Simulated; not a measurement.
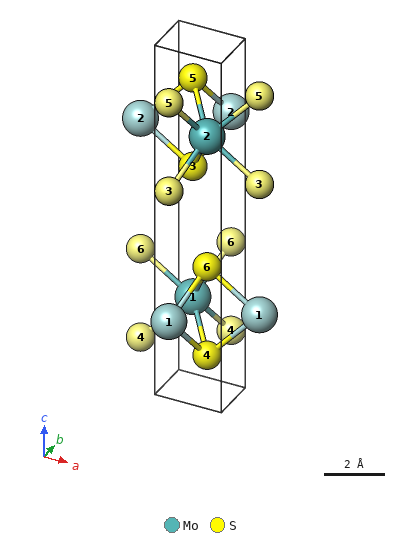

Fig. 1: The structure as given in the input (ball-and-stick view of the cell of the calculation, seen slightly off an axis; neighbours outside the cell are drawn fainter; atoms are numbered from 1 in the order of the input). An atom can appear more than once, as a periodic image.

Phonon calculation of MoS₂

MoS₂ (6 atoms in the cell), computed with DFT, LDA, all-electron LAPW, scalar-relativistic; harmonic phonons by finite displacements, no spin polarisation.

The structure derives from an entry of the Crystallography Open Database. It belongs to a series of runs on one base structure; here: volume scaled by 1.030. Figures and captions count atoms from 1; the log counts them from 0 in places.

Input
```yaml
crystal:
  lattice:
    - [3.15308809699, 0.0, 0.0]
    - [-1.5765440485, 2.73065439237, 0.0]
    - [0.0, 0.0, 12.19454177165]
  atoms:
    - { symbol: Mo, position: [0.333333333333, 0.666666666667, 0.25] }
    - { symbol: Mo, position: [0.666666666667, 0.333333333333, 0.75] }
    - { symbol: S, position: [0.333333333333, 0.666666666667, 0.623347770563] }
    - { symbol: S, position: [0.666666666667, 0.333333333333, 0.123347770563] }
    - { symbol: S, position: [0.333333333333, 0.666666666667, 0.876652229437] }
    - { symbol: S, position: [0.666666666667, 0.333333333333, 0.376652229437] }
kpoints:
  mp_grid: { grid: [8, 8, 2] }
scf:
  occupations: { method: fixed }
hamiltonian:
  xc: lda
  pseudopotentials: { kind: all_electron, lapw: { basis_error: 0.001 } }
phonons:
  supercell: [1, 1, 1]
```

Hardware: 2 threads of Arm Neoverse V1, 24 GiB of memory available, shared host.

Launch command:
```bash
dft run input.yaml --threads 2 --pin off --max-ram 6144MiB --backend cpu --events-out ev --progress --plain --runs-dir out
```

Output
```
LAPW: plane waves up to 8.653 Å⁻¹, error target 1.0e-3 eV per atom; small_component_spin mean_spin; S in spheres of 1.034 Å, 14 of its electrons in bands, Dirac shells []; Mo in spheres of 1.282 Å, 30 of its electrons in bands, Dirac shells [] (how accurate: hamiltonian.pseudopotentials.lapw.basis_error, Limitations)
Engine: dft, aarch64-unknown-linux-gnu
Pseudopotentials: kind: all_electron
Pseudopotential: Mo, LAPW, valence charge 30, lapw/all_electron/scalar/gaussian/Mo, Koelling and Harmon's equation, gaussian nucleus
Pseudopotential: S, LAPW, valence charge 14, lapw/all_electron/scalar/gaussian/S, Koelling and Harmon's equation, gaussian nucleus
Functional definition: SPW92
  exchange = slater_x
  correlation = pw_c
davidson cushion auto → on  (no smearing: the cushion is to keep the highest requested band from converging to the state above it; pin scf.eigensolver.cushion to override)
Crystal: 6 atoms, lattice volume = 104.995 Å³
Basis set: ecut = 285.237675106389 eV, 1167 PW (Γ), exchange–correlation at level 2
Bands: 70, of which v1, the nominal top of the filled ones, is band 58 counted from 1 (57 counted from 0)
Symmetry: 24 space group operations
k-points: 20 of 128
Non-local potential: Mo, projectors of the file, none
Non-local potential: S, projectors of the file, none
Initial density: superposition of atomic densities (chi_scale 0.1, normalization cell, long waves kept (reshape's long-wave potential 0.15 eV rms))
Initial wavefunctions: plane waves of lowest kinetic energy (no species holds an atomic orbital)
Functional: x = slater, c = lda
iter 1 solved again at ethr=5.40e-3 eV; its pass at ethr=1.00e-1 eV (dr2=6.26e0 eV) is discarded
SCF iter   1: F=—  HF=-263459.201970 eV  |F-HF|=—  |Δ(HF+E_count)|=         —  Δρ=6.67e-2  dr2=6.26e0  ethr=5.40e-3  ⟨swp⟩=2.0  Hψ=9331  notcnv=0
preconditioner: auto → Resta (q_TF=auto, 2.774 Å⁻¹)  ε∞=5.3  [insulator: Δε(μ)=0.864 eV  Ē_g=10.429 eV  n_scr=52 (ndim 8)  ℏωp=21.7 eV  f_vac=0.078  ε∞_Penn≈5.3]
SCF iter   2: F=—  HF=-263457.518032 eV  |F-HF|=—  |Δ(HF+E_count)|=    1.68e0  Δρ=3.53e-2  dr2=5.00e0  ethr=5.40e-3  ⟨swp⟩=3.0  Hψ=4203  notcnv=0
iter 3 solved again at ethr=4.23e-4 eV; its pass at ethr=4.31e-3 eV (dr2=4.91e-1 eV) is discarded
SCF iter   3: F=—  HF=-263456.621156 eV  |F-HF|=—  |Δ(HF+E_count)|=   8.97e-1  Δρ=1.89e-2  dr2=4.90e-1  ethr=4.23e-4  ⟨swp⟩=2.0  Hψ=6842  notcnv=0
SCF iter   4: F=—  HF=-263456.468780 eV  |F-HF|=—  |Δ(HF+E_count)|=         —  Δρ=3.82e-3  dr2=5.02e-2  ethr=4.22e-4  ⟨swp⟩=3.0  Hψ=4218  notcnv=0  defer=1
the basis was enlarged: its passes take 135.3 KiB over the memory plan, 2 of 2 planned eigensolver slots
SCF iter   5: F=—  HF=-263456.458409 eV  |F-HF|=—  |Δ(HF+E_count)|=   1.04e-2  Δρ=2.15e-3  dr2=1.09e-2  ethr=4.33e-5  ⟨swp⟩=3.0  Hψ=4305  notcnv=0
SCF iter   6: F=—  HF=-263456.456306 eV  |F-HF|=—  |Δ(HF+E_count)|=   2.10e-3  Δρ=7.91e-4  dr2=1.30e-3  ethr=9.42e-6  ⟨swp⟩=2.0  Hψ=4160  notcnv=0
SCF iter   7: F=—  HF=-263456.456039 eV  |F-HF|=—  |Δ(HF+E_count)|=   2.67e-4  Δρ=9.47e-5  dr2=2.54e-5  ethr=1.12e-6  ⟨swp⟩=2.2  Hψ=4164  notcnv=0
SCF iter   8: F=—  HF=-263456.456044 eV  |F-HF|=—  |Δ(HF+E_count)|=   4.40e-6  Δρ=6.23e-5  dr2=1.02e-5  ethr=2.19e-8  ⟨swp⟩=3.0  Hψ=4252  notcnv=0
SCF iter   9: F=—  HF=-263456.456042 eV  |F-HF|=—  |Δ(HF+E_count)|=   1.68e-6  Δρ=1.38e-5  dr2=4.20e-7  ethr=8.76e-9  ⟨swp⟩=3.0  Hψ=4287  notcnv=0
SCF iter  10: F=—  HF=-263456.456042 eV  |F-HF|=—  |Δ(HF+E_count)|=   1.19e-7  Δρ=3.15e-6  dr2=1.52e-8  ethr=3.62e-10  ⟨swp⟩=2.8  Hψ=4194  notcnv=0
SCF iter  11: F=-263456.456042 eV  HF=-263456.456042 eV  |F-HF|=3.49e-10  |Δ(HF+E_count)|=  3.49e-10  Δρ=6.10e-7  dr2=4.46e-10  ethr=1.73e-11 (applied; sched 1.31e-11)  ⟨swp⟩=3.0  Hψ=4253  notcnv=0
SCF 1 converged in 11 iterations: F = -263456.456042 eV  dr2 = 4.46e-10
Symmetry: 1 space group operations
k-points: 68 of 128 (time reversal used)
Initial density: handed on by an earlier stage of this run
Initial wavefunctions: plane waves of lowest kinetic energy (no species holds an atomic orbital; no wavefunctions were taken with the density)
iter 1 solved again at ethr=4.76e-6 eV; its pass at ethr=1.00e-1 eV (dr2=5.53e-3 eV) is discarded
SCF iter   1: F=—  HF=-263456.455462 eV  |F-HF|=—  |Δ(HF+E_count)|=         —  Δρ=7.68e-4  dr2=5.52e-3  ethr=4.76e-6  ⟨swp⟩=4.0  Hψ=35793  notcnv=0
preconditioner: auto → Resta (q_TF=auto, 2.774 Å⁻¹)  ε∞=5.9  [insulator: Δε(μ)=0.869 eV  Ē_g=9.861 eV  n_scr=52 (ndim 8)  ℏωp=21.7 eV  f_vac=0.108  ε∞_Penn≈5.9]
iter 2 solved again at ethr=2.81e-7 eV; its pass at ethr=4.76e-6 eV (dr2=3.26e-4 eV) is discarded
SCF iter   2: F=—  HF=-263456.454892 eV  |F-HF|=—  |Δ(HF+E_count)|=   5.70e-4  Δρ=3.16e-4  dr2=3.25e-4  ethr=2.81e-7  ⟨swp⟩=2.0  Hψ=25025  notcnv=0
SCF iter   3: F=—  HF=-263456.454842 eV  |F-HF|=—  |Δ(HF+E_count)|=   4.94e-5  Δρ=1.73e-4  dr2=5.67e-5  ethr=2.80e-7  ⟨swp⟩=2.5  Hψ=14199  notcnv=0
SCF iter   4: F=—  HF=-263456.454828 eV  |F-HF|=—  |Δ(HF+E_count)|=   1.42e-5  Δρ=5.73e-5  dr2=7.82e-6  ethr=4.89e-8  ⟨swp⟩=3.0  Hψ=14658  notcnv=0
SCF iter   5: F=—  HF=-263456.454827 eV  |F-HF|=—  |Δ(HF+E_count)|=   1.32e-6  Δρ=2.80e-5  dr2=2.09e-6  ethr=6.74e-9  ⟨swp⟩=3.0  Hψ=14711  notcnv=0
SCF iter   6: F=—  HF=-263456.454826 eV  |F-HF|=—  |Δ(HF+E_count)|=   4.59e-7  Δρ=8.82e-6  dr2=9.17e-8  ethr=1.80e-9  ⟨swp⟩=2.4  Hψ=14198  notcnv=0
SCF iter   7: F=—  HF=-263456.454826 eV  |F-HF|=—  |Δ(HF+E_count)|=   5.94e-9  Δρ=2.58e-6  dr2=8.93e-9  ethr=7.90e-11  ⟨swp⟩=3.0  Hψ=14291  notcnv=0
SCF iter   8: F=—  HF=-263456.454826 eV  |F-HF|=—  |Δ(HF+E_count)|=   1.28e-9  Δρ=1.30e-6  dr2=3.94e-9  ethr=1.69e-11 (applied; sched 7.70e-12)  ⟨swp⟩=2.0  Hψ=14145  notcnv=0
SCF iter   9: F=-263456.454826 eV  HF=-263456.454826 eV  |F-HF|=2.33e-10  |Δ(HF+E_count)|=  9.31e-10  Δρ=5.83e-7  dr2=6.73e-10  ethr=1.68e-11 (applied; sched 3.40e-12)  ⟨swp⟩=2.0  Hψ=14144  notcnv=0
SCF 2 converged in 9 iterations: F = -263456.454826 eV  dr2 = 6.73e-10
Symmetry: 2 space group operations
k-points: 42 of 128 (time reversal used)
iter 1 solved again at ethr=1.04e-6 eV; its pass at ethr=1.00e-1 eV (dr2=1.21e-3 eV) is discarded
SCF iter   1: F=—  HF=-263456.455561 eV  |F-HF|=—  |Δ(HF+E_count)|=         —  Δρ=4.70e-4  dr2=1.18e-3  ethr=1.04e-6  ⟨swp⟩=4.1  Hψ=23477  notcnv=0
preconditioner: auto → Resta (q_TF=auto, 2.774 Å⁻¹)  ε∞=5.9  [insulator: Δε(μ)=0.871 eV  Ē_g=9.867 eV  n_scr=52 (ndim 8)  ℏωp=21.7 eV  f_vac=0.109  ε∞_Penn≈5.9]
iter 2 solved again at ethr=9.53e-8 eV; its pass at ethr=1.01e-6 eV (dr2=1.11e-4 eV) is discarded
SCF iter   2: F=—  HF=-263456.455407 eV  |F-HF|=—  |Δ(HF+E_count)|=   1.53e-4  Δρ=2.44e-4  dr2=1.10e-4  ethr=9.53e-8  ⟨swp⟩=2.0  Hψ=15409  notcnv=0
SCF iter   3: F=—  HF=-263456.455383 eV  |F-HF|=—  |Δ(HF+E_count)|=   2.46e-5  Δρ=1.41e-4  dr2=5.74e-5  ethr=9.52e-8  ⟨swp⟩=2.6  Hψ=8773  notcnv=0
SCF iter   4: F=—  HF=-263456.455374 eV  |F-HF|=—  |Δ(HF+E_count)|=   9.01e-6  Δρ=8.08e-5  dr2=1.90e-5  ethr=4.95e-8  ⟨swp⟩=3.0  Hψ=8823  notcnv=0
SCF iter   5: F=—  HF=-263456.455370 eV  |F-HF|=—  |Δ(HF+E_count)|=   4.14e-6  Δρ=2.74e-5  dr2=1.66e-6  ethr=1.64e-8  ⟨swp⟩=3.0  Hψ=8937  notcnv=0
SCF iter   6: F=—  HF=-263456.455369 eV  |F-HF|=—  |Δ(HF+E_count)|=   4.82e-7  Δρ=7.97e-6  dr2=2.12e-7  ethr=1.43e-9  ⟨swp⟩=3.0  Hψ=9737  notcnv=0
SCF iter   7: F=—  HF=-263456.455369 eV  |F-HF|=—  |Δ(HF+E_count)|=   5.41e-8  Δρ=4.03e-6  dr2=5.81e-8  ethr=1.83e-10  ⟨swp⟩=3.0  Hψ=9737  notcnv=0
SCF iter   8: F=—  HF=-263456.455369 eV  |F-HF|=—  |Δ(HF+E_count)|=   9.66e-9  Δρ=2.82e-6  dr2=2.29e-8  ethr=5.01e-11  ⟨swp⟩=3.0  Hψ=9159  notcnv=0
SCF iter   9: F=—  HF=-263456.455369 eV  |F-HF|=—  |Δ(HF+E_count)|=   5.94e-9  Δρ=8.10e-7  dr2=1.29e-9  ethr=1.98e-11  ⟨swp⟩=3.0  Hψ=9230  notcnv=0
SCF iter  10: F=-263456.455369 eV  HF=-263456.455369 eV  |F-HF|=1.75e-10  |Δ(HF+E_count)|=  4.66e-10  Δρ=3.27e-7  dr2=1.54e-10  ethr=1.68e-11 (applied; sched 1.11e-12)  ⟨swp⟩=2.0  Hψ=8736  notcnv=0
SCF 3 converged in 10 iterations: F = -263456.455369 eV  dr2 = 1.54e-10
iter 1 solved again at ethr=1.08e-6 eV; its pass at ethr=1.00e-1 eV (dr2=1.25e-3 eV) is discarded
SCF iter   1: F=—  HF=-263456.455644 eV  |F-HF|=—  |Δ(HF+E_count)|=         —  Δρ=4.65e-4  dr2=1.18e-3  ethr=1.08e-6  ⟨swp⟩=4.2  Hψ=23410  notcnv=0
preconditioner: auto → Resta (q_TF=auto, 2.774 Å⁻¹)  ε∞=5.9  [insulator: Δε(μ)=0.871 eV  Ē_g=9.856 eV  n_scr=52 (ndim 8)  ℏωp=21.7 eV  f_vac=0.107  ε∞_Penn≈5.9]
iter 2 solved again at ethr=9.39e-8 eV; its pass at ethr=1.01e-6 eV (dr2=1.09e-4 eV) is discarded
SCF iter   2: F=—  HF=-263456.455492 eV  |F-HF|=—  |Δ(HF+E_count)|=   1.52e-4  Δρ=2.42e-4  dr2=1.09e-4  ethr=9.39e-8  ⟨swp⟩=2.0  Hψ=15414  notcnv=0
SCF iter   3: F=—  HF=-263456.455468 eV  |F-HF|=—  |Δ(HF+E_count)|=   2.41e-5  Δρ=1.40e-4  dr2=5.72e-5  ethr=9.38e-8  ⟨swp⟩=2.6  Hψ=8776  notcnv=0
SCF iter   4: F=—  HF=-263456.455459 eV  |F-HF|=—  |Δ(HF+E_count)|=   8.80e-6  Δρ=8.12e-5  dr2=1.94e-5  ethr=4.93e-8  ⟨swp⟩=3.0  Hψ=8831  notcnv=0
SCF iter   5: F=—  HF=-263456.455455 eV  |F-HF|=—  |Δ(HF+E_count)|=   4.19e-6  Δρ=2.76e-5  dr2=1.65e-6  ethr=1.67e-8  ⟨swp⟩=3.0  Hψ=8928  notcnv=0
SCF iter   6: F=—  HF=-263456.455455 eV  |F-HF|=—  |Δ(HF+E_count)|=   4.83e-7  Δρ=7.85e-6  dr2=2.06e-7  ethr=1.42e-9  ⟨swp⟩=3.0  Hψ=9735  notcnv=0
SCF iter   7: F=—  HF=-263456.455455 eV  |F-HF|=—  |Δ(HF+E_count)|=   5.46e-8  Δρ=3.75e-6  dr2=5.05e-8  ethr=1.78e-10  ⟨swp⟩=3.0  Hψ=9748  notcnv=0
SCF iter   8: F=—  HF=-263456.455455 eV  |F-HF|=—  |Δ(HF+E_count)|=   7.22e-9  Δρ=2.94e-6  dr2=2.48e-8  ethr=4.35e-11  ⟨swp⟩=3.0  Hψ=9365  notcnv=0
SCF iter   9: F=—  HF=-263456.455455 eV  |F-HF|=—  |Δ(HF+E_count)|=   6.52e-9  Δρ=8.00e-7  dr2=1.18e-9  ethr=2.14e-11  ⟨swp⟩=3.0  Hψ=9006  notcnv=0
SCF iter  10: F=-263456.455455 eV  HF=-263456.455455 eV  |F-HF|=1.75e-10  |Δ(HF+E_count)|=  2.91e-10  Δρ=3.36e-7  dr2=1.61e-10  ethr=1.68e-11 (applied; sched 1.01e-12)  ⟨swp⟩=2.0  Hψ=8736  notcnv=0
SCF 4 converged in 10 iterations: F = -263456.455455 eV  dr2 = 1.61e-10
SCF converged after 11 iterations
Free energy (F): -263456.456042 eV
Harris-Foulkes:  -263456.456042 eV  (|F-HF|=3.49e-10)
Internal energy: -263456.456042 eV  (E = F + TS)
E sigma→0 (E₀):  -263456.456042 eV
Fermi energy:    12.429164 eV
--- Per-component energies (eV) ---
  E_band       = -13575.301303
  E_kinetic    = 271530.783950
  E_xc         = -9173.610103
  E_electrostatic = -525813.629889  (all electrons and nuclei)
  E_smearing   = -0.000000  (= −TS)
  E_closure    = 0.000000  (closes the sum)
  E_atoms      = -263407.486209  (free atoms, spherical and without spin; not in F)
  Σ components = -263456.456042   (vs F -263456.456042, Δ=0.00e0)
  Basis errors (estimates in eV, not in F): energy 4.6e-4 per atom: plane waves 4.0e-4 (2.4e-4 summed), levels above the bands 0.0e0, relativity 6.2e-9, radial functions 5.9e-5, core shells 1.0e-6; eigenvalues (radial functions only) 6.1e-7; not estimated: angular momenta, meshes, grids; target (lapw.basis_error) 1.0e-3; muffin-tin radii S 1.034 Å, Mo 1.282 Å
--- Forces (eV/Å), atoms counted from 1 ---
  atom   1  Mo     0.00000000     0.00000000     0.00000000
  atom   2  Mo    -0.00000000    -0.00000000     0.00000000
  atom   3  S      0.00000000     0.00000000    -0.00619334
  atom   4  S     -0.00000000    -0.00000000    -0.00619334
  atom   5  S      0.00000000     0.00000000     0.00619334
  atom   6  S     -0.00000000    -0.00000000     0.00619334
  max |Σ_I F_I| component: 1.16e-17 eV/Å
--- Band table (eV; the first three rows and the last of 20) ---
  k-point 0: bands = ["-363.3883", "-363.3883", "-363.3693", "-363.3693", "-363.3693", "-363.3693", "-205.9503", "-205.9503", "-205.9503", "-205.9503", "-205.9367", "-205.9367", "-205.9282", "-205.9282", "-205.9282", "-205.9282", "-192.5501", "-192.5501", "-192.5501", "-192.5501", "-138.2661", "-138.2661", "-138.2661", "-138.2661", "-138.2661", "-138.2661", "-138.2661", "-138.2661", "-138.2152", "-138.2152", "-138.2152", "-138.2152", "-49.0027", "-49.0027", "-23.2334", "-23.2333", "-22.9843", "-22.9843", "-22.9843", "-22.9843", "-2.7045", "-2.4187", "-1.4071", "-0.9228", "5.3028", "6.4043", "8.7733", "8.9348", "8.9348", "8.9478", "8.9478", "10.0794", "10.0794", "10.1279", "10.1279", "11.1558", "11.2475", "12.4292", "14.4748", "14.4748", "14.5001", "14.5001", "14.6990", "14.6990", "14.8874", "14.8874", "17.8169", "17.9178", "20.3454", "20.8542"]
  k-point 1: bands = ["-363.3883", "-363.3883", "-363.3693", "-363.3693", "-363.3693", "-363.3693", "-205.9503", "-205.9503", "-205.9503", "-205.9503", "-205.9367", "-205.9367", "-205.9282", "-205.9282", "-205.9282", "-205.9282", "-192.5501", "-192.5501", "-192.5501", "-192.5501", "-138.2661", "-138.2661", "-138.2661", "-138.2661", "-138.2661", "-138.2661", "-138.2661", "-138.2661", "-138.2152", "-138.2152", "-138.2152", "-138.2152", "-49.0027", "-49.0027", "-23.2334", "-23.2334", "-22.9843", "-22.9843", "-22.9843", "-22.9843", "-2.5831", "-2.5831", "-1.1470", "-1.1470", "5.7671", "5.7671", "8.9412", "8.9412", "8.9412", "8.9412", "9.7433", "9.7433", "10.1036", "10.1036", "10.1036", "10.1036", "12.1487", "12.1487", "14.4799", "14.4799", "14.4799", "14.4799", "14.8002", "14.8002", "14.8002", "14.8002", "17.8721", "17.8721", "20.6115", "20.6115"]
  k-point 2: bands = ["-363.3883", "-363.3883", "-363.3693", "-363.3693", "-363.3693", "-363.3693", "-205.9503", "-205.9503", "-205.9503", "-205.9503", "-205.9367", "-205.9367", "-205.9282", "-205.9282", "-205.9282", "-205.9282", "-192.5501", "-192.5501", "-192.5501", "-192.5501", "-138.2661", "-138.2661", "-138.2661", "-138.2661", "-138.2661", "-138.2661", "-138.2661", "-138.2661", "-138.2152", "-138.2152", "-138.2152", "-138.2152", "-48.9964", "-48.9964", "-23.2209", "-23.2208", "-23.0477", "-23.0477", "-22.9987", "-22.9987", "-2.4627", "-2.1808", "-1.2961", "-0.8447", "5.5674", "6.6542", "8.3271", "8.4442", "8.4809", "9.1786", "9.2042", "9.3561", "9.7214", "9.7799", "10.2813", "11.1662", "11.3864", "11.9385", "14.1858", "14.2466", "14.3970", "14.4181", "14.5395", "14.6492", "14.8290", "14.9310", "18.8394", "18.9420", "20.8198", "21.1263"]
  k-point 19: bands = ["-363.3883", "-363.3883", "-363.3693", "-363.3693", "-363.3693", "-363.3693", "-205.9503", "-205.9503", "-205.9503", "-205.9503", "-205.9367", "-205.9367", "-205.9282", "-205.9282", "-205.9282", "-205.9282", "-192.5501", "-192.5501", "-192.5501", "-192.5501", "-138.2661", "-138.2661", "-138.2661", "-138.2661", "-138.2661", "-138.2661", "-138.2661", "-138.2661", "-138.2152", "-138.2152", "-138.2152", "-138.2152", "-48.9546", "-48.9546", "-23.3329", "-23.3329", "-23.2099", "-23.2099", "-23.1382", "-23.1382", "-0.3459", "-0.3459", "-0.2550", "-0.2550", "6.1385", "6.1385", "6.5359", "6.5359", "7.5585", "7.5585", "8.2134", "8.2134", "8.8136", "8.8136", "9.6223", "9.6223", "11.4647", "11.4647", "13.5493", "13.5493", "14.7192", "14.7192", "15.1463", "15.1463", "16.5013", "16.5013", "18.7736", "18.7736", "19.9450", "19.9450"]
--- Phonons: 3 displaced members + reference (amplitude 0.01 Å, Σ member SCF iterations 29) ---
  symmetry images taken by strict's conditions (phonons.symmetry_images: auto; settled by no image being taken that strict refuses)
  ASR residual: 1.849e-3 → 0.000e0 eV/Å²; symmetrization residual: 8.641e-4 eV/Å²
  largest component of a force at the reference: 6.2e-3 eV/Å
  ASR residual per site (eV/Å²): 1.85e-3 1.85e-3 8.90e-4 8.90e-4 8.90e-4 8.90e-4
  Γ frequencies (cm⁻¹): 0.00 0.00 0.00 30.88 30.88 47.09 285.33 285.33 287.25 287.25 384.20 384.20 384.59 384.59 407.55 410.38 466.67 469.95
  density of states and harmonic sums: on the 22×22×5 q-mesh, interpolated from the force constants of a 1×1×1 supercell (no non-analytic term)
  largest difference from the sums on the solved wave vectors: F 9.06e-2 eV, S 2.71e-4 and C_V 2.58e-4 eV/K
  zero-point energy: 0.326358 eV/cell   skipped modes (ω ≤ 0): 3   left out of the sums: 6.89e-5 of the cell's modes: C_V's classical limit lies that fraction below 3 k_B per atom; for a crystal, a wire or a layer, F and S can be off by more, and a phonons.interpolated_qmesh denser along its periods is the remedy for the sampling
```

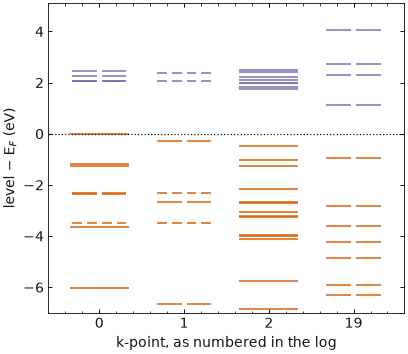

Fig. 2: Kohn–Sham levels near the Fermi level (dotted) at the few k-points that the log prints; levels within 0.02 eV of each other stand side by side. Among these points the highest filled and lowest empty levels are 1.12 eV apart; the gap on the full mesh, 0.87 eV, has an edge at a point that isn't printed.

Key numbers

```csv
quantity,value
outcome,converged
space group (tolerance 0.01 Å),P6₃/mmc (194)
electrons in bands (core shells apart),116
free energy,−263456.4560 eV
Fermi energy,12.429 eV
gap on the k-point mesh,0.87 eV
largest force (length of the vector),0.006 eV/Å
wall time,7 min (CPU time 14 min)
peak memory,1 GiB
```
